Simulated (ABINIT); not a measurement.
**BP (P6_3mc): G0W0 in ABINIT against the bands in the self-energy**

Aim: move the bands in the self-energy of a G0W0 run on BP (P6_3mc) over a wide range.

Calculated with ABINIT 10.8.3; LDA and many-body steps on it, plane waves.

## 1. Starting point

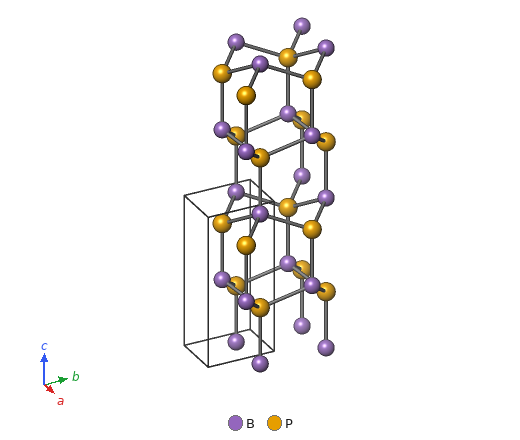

The cell as given, slightly off an axis (boron purple, phosphorus orange). 2×2×2 cells are drawn. Some periodic images of atoms are drawn too.

The cell and positions are those that the Materials Project relaxed with its own functionals (PBE, PBE+U or r2SCAN), kept fixed. This is not the form that BP usually takes at ambient conditions.

## 2. Screening, 3×3×2 mesh, 113 bands, screening to 176.9 eV

This step: ABINIT 10.8.3; RPA screening on LDA, plane waves, norm-conserving pseudopotentials.

The RPA dielectric matrix is built and inverted for each q.

Contents of run.abi:

```
acell 3*1.0 Angstrom
rprim 
  3.188315636131 0.000000000018 0.000000000000
  -1.594157818081 2.761162336164 0.000000000000
  0.000000000000 0.000000000000 5.290073530000
ntypat 2
znucl 5 15
natom 4
typat 1 1 2 2
xred 
  0.666666666667 0.333333333333 0.500407340000
  0.333333333333 0.666666666667 0.000407340000
  0.666666666667 0.333333333333 0.874592660000
  0.333333333333 0.666666666667 0.374592660000
pp_dirpath "pseudos"
pseudos "B.upf, P.upf"
ecut 34
ngkpt 3 3 2
nshiftk 1
shiftk 0 0 0
kptopt 1
chksymbreak 0
istwfk *1
occopt 1
irdwfk 1
optdriver 3
nband 113
ecuteps 6.5
inclvkb 2
awtr 1
symchi 1
indata_prefix "in"
outdata_prefix "out"
tmpdata_prefix "tmp"
```

Run with:

```sh
> OMP_NUM_THREADS=1 mpirun -n 4 abinit run.abi > log
```

What it wrote:

```text
.Version 10.8.3 of ABINIT. v10.8.2 released Aug 2026.

 Symmetries : space group P6_3 m c (#186); Bravais hP (primitive hexag.)
[... echo of the input left out ...]
== DATASET  1 ==================================================================
-   mpi_nproc: 4, omp_nthreads: 1 (-1 if OMP is not activated)

--- !DatasetInfo
iteration_state: {dtset: 1, }
dimensions: {natom: 4, nkpt: 6, mband: 113, nsppol: 1, nspinor: 1, nspden: 1, mpw: 2994, }
cutoff_energies: {ecut:  34.0, pawecutdg:  -1.0, }
electrons: {nelect:   1.60000000E+01, charge:   0.00000000E+00, occopt:   1.00000000E+00, tsmear:   1.00000000E-02, }

 SCREENING: Calculation of the susceptibility and dielectric matrices

 Based on a program developped by R.W. Godby, V. Olevano, G. Onida, and L. Reining.
 Incorporated in ABINIT by V. Olevano, G.-M. Rignanese, and M. Torrent.
.Using double precision arithmetic ; gwpc =  8

[... cell and pseudopotentials left out ...]
--------------------------------------------------------------------------------

 ==== K-mesh for the wavefunctions ====
 Number of points in the irreducible wedge :     6
[... list of points left out ...]
 Together with 12 symmetry operations and time-reversal symmetry
 yields    18 points in the full Brillouin Zone.

 ==== Q-mesh for the screening function ====
 Number of points in the irreducible wedge :     6
[... list of points left out ...]
 Together with 12 symmetry operations and time-reversal symmetry
 yields    18 points in the full Brillouin Zone.

 setmesh: FFT mesh size selected  =    20x   20x   40
          total number of points  =        16000

 vcoul_init : cutoff-mode = AUXILIARY_FUNCTION
 q-points for optical limit:   1
     1)      0.000010    0.000020    0.000030

- screening: taking advantage of time-reversal symmetry
- Maximum band index for partially occupied states nbvw = 8
- Remaining bands to be divided among processors   nbcw = 105
- Number of bands treated by each node ~26

 Number of electrons calculated from density =   16.0000; Expected =   16.0000
 average of density, n =  0.050911
 r_s =    1.6738
 omega_plasma =   21.7651 [eV]

 calculating chi0 at frequencies [eV] :
  1    0.000000E+00    0.000000E+00
  2    0.000000E+00    2.176506E+01

--------------------------------------------------------------------------------
  q-point number  1        q = ( 0.000000, 0.000000, 0.000000) [r.l.u.]
--------------------------------------------------------------------------------
[... chi0 elements left out ...]
 For q-point:  0.000010 0.000020 0.000030
  dielectric constant =  12.9382
  dielectric constant without local fields =  14.2889

  Average fulfillment of the sum rule on Im[epsilon] for q-point    1 :     85.11  [%]
[... wings left out ...]
  q-point number  2        q = ( 0.333333, 0.000000, 0.000000) [r.l.u.]
--------------------------------------------------------------------------------
[... chi0 elements left out ...]
  Average fulfillment of the sum rule on Im[epsilon] for q-point    2 :     87.77  [%]

 [... 4 further q-points ...]
```

Run time: 7.4 s. Hardware: 4 MPI ranks of Arm Neoverse V2, shared host; peak memory 0.51 GiB.

This step gave:

- ε∞ with local fields, on this mesh, along the program's q direction: 12.94
- the same without local fields: 14.29
- plasma frequency: 21.77 eV
- plane waves in the screening matrix: 245

Local fields lower ε∞ by 9 %. On a Γ-centred mesh this coarse the value itself is usually too large, while a short band sum pulls it down.

## 3. 16 bands

This step: G0W0 on LDA, plane waves, norm-conserving pseudopotentials.

Changes to run.abi since step 2:

```diff
@@ -25,8 +25,17 @@
 irdwfk 1
-optdriver 3
-nband 113
+optdriver 4
+nband 16
+gwcalctyp 0
+ecutsigx 34
+symsigma 1
+nkptgw 2
+kptgw 
+  0.0000000000 0.0000000000 0.0000000000
+  0.3333333333 0.3333333333 0.0000000000
+bdgw 
+  7 10
+  6 11
 ecuteps 6.5
-inclvkb 2
-awtr 1
-symchi 1
+irdscr 1
+ppmodel 1
 indata_prefix "in"
```

What it wrote:

```text
.Version 10.8.3 of ABINIT. v10.8.2 released Aug 2026.

 Symmetries : space group P6_3 m c (#186); Bravais hP (primitive hexag.)
[... echo of the input left out ...]
== DATASET  1 ==================================================================
-   mpi_nproc: 4, omp_nthreads: 1 (-1 if OMP is not activated)

--- !DatasetInfo
iteration_state: {dtset: 1, }
dimensions: {natom: 4, nkpt: 6, mband: 16, nsppol: 1, nspinor: 1, nspden: 1, mpw: 2994, }
cutoff_energies: {ecut:  34.0, pawecutdg:  -1.0, }
electrons: {nelect:   1.60000000E+01, charge:   0.00000000E+00, occopt:   1.00000000E+00, tsmear:   1.00000000E-02, }

 SIGMA: Calculation of the GW corrections

 Based on a program developped by R.W. Godby, V. Olevano, G. Onida, and L. Reining.
 Incorporated in ABINIT by V. Olevano, G.-M. Rignanese, and M. Torrent.
.Using double precision arithmetic ; gwpc =  8

[... cell and pseudopotentials left out ...]
--------------------------------------------------------------------------------

 ==== K-mesh for the wavefunctions ====
 Number of points in the irreducible wedge :     6
[... list of points left out ...]
 Together with 12 symmetry operations and time-reversal symmetry
 yields    18 points in the full Brillouin Zone.

 ==== Q-mesh for screening function ====
 Number of points in the irreducible wedge :     6
[... list of points left out ...]
 Together with 12 symmetry operations and time-reversal symmetry
 yields    18 points in the full Brillouin Zone.

 vcoul_init : cutoff-mode = AUXILIARY_FUNCTION
 q-points for optical limit:   1
     1)      0.000010    0.000020    0.000030
 setmesh: FFT mesh size selected  =    27x   27x   54
          total number of points  =        39366

 Number of electrons calculated from density =   16.0000; Expected =   16.0000
 average of density, n =  0.050911
 r_s =    1.6738
 omega_plasma =   21.7651 [eV]

 === KS Band Gaps ===
  >>>> For spin  1
   Minimum direct gap =   2.7295 [eV], located at k-point      :   0.0000  0.0000  0.0000
   Fundamental gap    =   0.9250 [eV], Top of valence bands at :   0.0000  0.0000  0.0000
                                       Bottom of conduction at :   0.3333  0.3333  0.0000
 SIGMA fundamental parameters:
 PLASMON POLE MODEL  1
 number of plane-waves for SigmaX                 2973
 number of plane-waves for SigmaC and W            245
 number of plane-waves for wavefunctions          2973
 number of bands                                    16
 number of independent spin polarizations            1
 number of spinorial components                      1
 number of k-points in IBZ                           6
 number of q-points in IBZ                           6
 number of symmetry operations                      12
 number of k-points in BZ                           18
 number of q-points in BZ                           18
 number of frequencies for dSigma/dE                 9
 frequency step for dSigma/dE [eV]                0.25
 number of omega for Sigma on real axis              0
 max omega for Sigma on real axis  [eV]           0.00
 zcut for avoiding poles [eV]                     0.10

 EPSILON^-1 parameters (SCR file):
 dimension of the eps^-1 matrix on file            245
 dimension of the eps^-1 matrix used               245
 number of plane-waves for wavefunctions          2973
 number of bands                                   113
 number of q-points in IBZ                           6
 number of frequencies                               2
 number of real frequencies                          1
 number of imag frequencies                          1

 matrix elements of self-energy operator (all in [eV])

 Perturbative Calculation

--- !SelfEnergy_ee
iteration_state: {dtset: 1, }
kpoint     : [   0.000,    0.000,    0.000, ]
spin       : 1
KS_gap     :    2.730
QP_gap     :    3.592
Delta_QP_KS:    0.862
data: !SigmaeeData |
     Band     E0 <VxcDFT>   SigX SigC(E0)      Z dSigC/dE  Sig(E)    E-E0       E
        7   7.603 -13.385 -15.355   3.548   0.821  -0.217 -12.088   1.296   8.899
        8   7.603 -13.385 -15.355   3.548   0.821  -0.217 -12.088   1.296   8.899
        9  10.332 -11.841  -6.800  -2.425   0.825  -0.211  -9.682   2.159  12.491
       10  10.332 -11.841  -6.800  -2.425   0.825  -0.211  -9.682   2.159  12.491

--- !SelfEnergy_ee
iteration_state: {dtset: 1, }
kpoint     : [   0.333,    0.333,    0.000, ]
spin       : 1
KS_gap     :    5.738
QP_gap     :    6.866
Delta_QP_KS:    1.127
data: !SigmaeeData |
     Band     E0 <VxcDFT>   SigX SigC(E0)      Z dSigC/dE  Sig(E)    E-E0       E
        6   2.580 -12.132 -15.354   3.960   0.791  -0.264 -11.548   0.584   3.164
        7   2.580 -12.132 -15.354   3.960   0.791  -0.264 -11.548   0.584   3.164
        8   2.790 -12.129 -15.324   3.941   0.806  -0.241 -11.528   0.601   3.391
        9   8.528 -10.277  -5.701  -2.514   0.838  -0.193  -8.549   1.729  10.256
       10  14.875 -12.471  -5.829  -3.402   0.810  -0.234  -9.847   2.624  17.500
       11  14.875 -12.471  -5.829  -3.402   0.810  -0.234  -9.847   2.624  17.500

== END DATASET(S) ==============================================================
================================================================================

 -outvars: echo values of variables after computation  --------
           etotal      0.0000000000E+00
            nband          16
             nkpt           6
          spgroup         186
 [... the other variables as echoed above ...]

 Calculation completed.
```

The job ended after 2.9 s (4 MPI ranks; peak memory 0.11 GiB).

This step gave:

| Property | Result |
| --- | --- |
| G0W0 gap on the points computed | 1.357 eV |
| starting gap on the mesh | 0.9250 eV |
| k of the valence top | 0, 0, 0 |
| k of the conduction bottom | 0.3333, 0.3333, 0 |
| Z at the valence top | 0.821 |
| Z at the conduction bottom | 0.838 |
| least direct G0W0 gap on the computed points | 3.592 eV |

## 4. 17 bands

Changes to run.abi since step 3:

```diff
@@ -26,3 +26,3 @@
 optdriver 4
-nband 16
+nband 17
 gwcalctyp 0
```

What it wrote:

```text
.Version 10.8.3 of ABINIT. v10.8.2 released Aug 2026.

 Symmetries : space group P6_3 m c (#186); Bravais hP (primitive hexag.)
[... echo of the input left out ...]
== DATASET  1 ==================================================================
-   mpi_nproc: 4, omp_nthreads: 1 (-1 if OMP is not activated)

--- !DatasetInfo
iteration_state: {dtset: 1, }
dimensions: {natom: 4, nkpt: 6, mband: 17, nsppol: 1, nspinor: 1, nspden: 1, mpw: 2994, }
cutoff_energies: {ecut:  34.0, pawecutdg:  -1.0, }
electrons: {nelect:   1.60000000E+01, charge:   0.00000000E+00, occopt:   1.00000000E+00, tsmear:   1.00000000E-02, }

 SIGMA: Calculation of the GW corrections

 Based on a program developped by R.W. Godby, V. Olevano, G. Onida, and L. Reining.
 Incorporated in ABINIT by V. Olevano, G.-M. Rignanese, and M. Torrent.
.Using double precision arithmetic ; gwpc =  8

[... cell and pseudopotentials left out ...]
--------------------------------------------------------------------------------

 ==== K-mesh for the wavefunctions ====
 Number of points in the irreducible wedge :     6
[... list of points left out ...]
 Together with 12 symmetry operations and time-reversal symmetry
 yields    18 points in the full Brillouin Zone.

 ==== Q-mesh for screening function ====
 Number of points in the irreducible wedge :     6
[... list of points left out ...]
 Together with 12 symmetry operations and time-reversal symmetry
 yields    18 points in the full Brillouin Zone.

 vcoul_init : cutoff-mode = AUXILIARY_FUNCTION
 q-points for optical limit:   1
     1)      0.000010    0.000020    0.000030
 setmesh: FFT mesh size selected  =    27x   27x   54
          total number of points  =        39366

 Number of electrons calculated from density =   16.0000; Expected =   16.0000
[...]
number of omega for Sigma on real axis              0
 max omega for Sigma on real axis  [eV]           0.00
 zcut for avoiding poles [eV]                     0.10

 EPSILON^-1 parameters (SCR file):
 dimension of the eps^-1 matrix on file            245
 dimension of the eps^-1 matrix used               245
 number of plane-waves for wavefunctions          2973
 number of bands                                   113
 number of q-points in IBZ                           6
 number of frequencies                               2
 number of real frequencies                          1
 number of imag frequencies                          1

 matrix elements of self-energy operator (all in [eV])

 Perturbative Calculation

--- !SelfEnergy_ee
iteration_state: {dtset: 1, }
kpoint     : [   0.000,    0.000,    0.000, ]
spin       : 1
KS_gap     :    2.730
QP_gap     :    3.558
Delta_QP_KS:    0.828
data: !SigmaeeData |
     Band     E0 <VxcDFT>   SigX SigC(E0)      Z dSigC/dE  Sig(E)    E-E0       E
        7   7.603 -13.385 -15.355   3.393   0.818  -0.222 -12.220   1.164   8.767
        8   7.603 -13.385 -15.355   3.393   0.818  -0.222 -12.220   1.164   8.767
        9  10.332 -11.841  -6.800  -2.614   0.821  -0.218  -9.848   1.993  12.325
[...]
--- !SelfEnergy_ee
iteration_state: {dtset: 1, }
kpoint     : [   0.333,    0.333,    0.000, ]
spin       : 1
KS_gap     :    5.738
QP_gap     :    6.871
Delta_QP_KS:    1.132
data: !SigmaeeData |
     Band     E0 <VxcDFT>   SigX SigC(E0)      Z dSigC/dE  Sig(E)    E-E0       E
[...]
10  14.875 -12.471  -5.829  -3.529   0.807  -0.239  -9.958   2.513  17.388
       11  14.875 -12.471  -5.829  -3.529   0.807  -0.239  -9.958   2.513  17.388

== END DATASET(S) ==============================================================
================================================================================

 -outvars: echo values of variables after computation  --------
           etotal      0.0000000000E+00
            nband          17
             nkpt           6
          spgroup         186
 [... the other variables as echoed above ...]

 Calculation completed.
```

Run time: 3 s. Hardware: 4 MPI ranks; peak memory 0.11 GiB; 11 s of CPU time.

Numbers from this step:

```yaml
g0w0_gap_on_the_points_computed: 1.407 eV
starting_gap_on_the_mesh: 0.9250 eV
k_of_the_valence_top: 0, 0, 0
k_of_the_conduction_bottom: 0.3333, 0.3333, 0
z_at_the_valence_top: 0.818
z_at_the_conduction_bottom: 0.836
least_direct_g0w0_gap_on_the_computed_points: 3.558 eV
```

(Part 1 of 2 ends here.)

[Paths, hosts, dates, memory and timing lines, banners, echoed tables and standing remarks are left out of the program output.]

[Logs are printed without paths, hosts, clocks, repeated set-up lines and the standing remarks that a program may print on its own settings, such as how far it seeks lower states.]

[Runs of the session that timed out or met a known fault of the program may be left out.]

[Hosts, paths, dates, database ids (printed as entryN), source tags and the programs' standing remarks are cut or masked in the printed files.]

[G0W0 gaps are taken among the corrected bands and points alone; a level outside them can change the order at an edge.]

[Where the unnamed code stands beside ABINIT at settings called matched, ABINIT's density can come from a denser mesh and the files from another edition; pairs whose starting gaps differed by over 0.03 eV were left out, so agreement reads better than it is.]
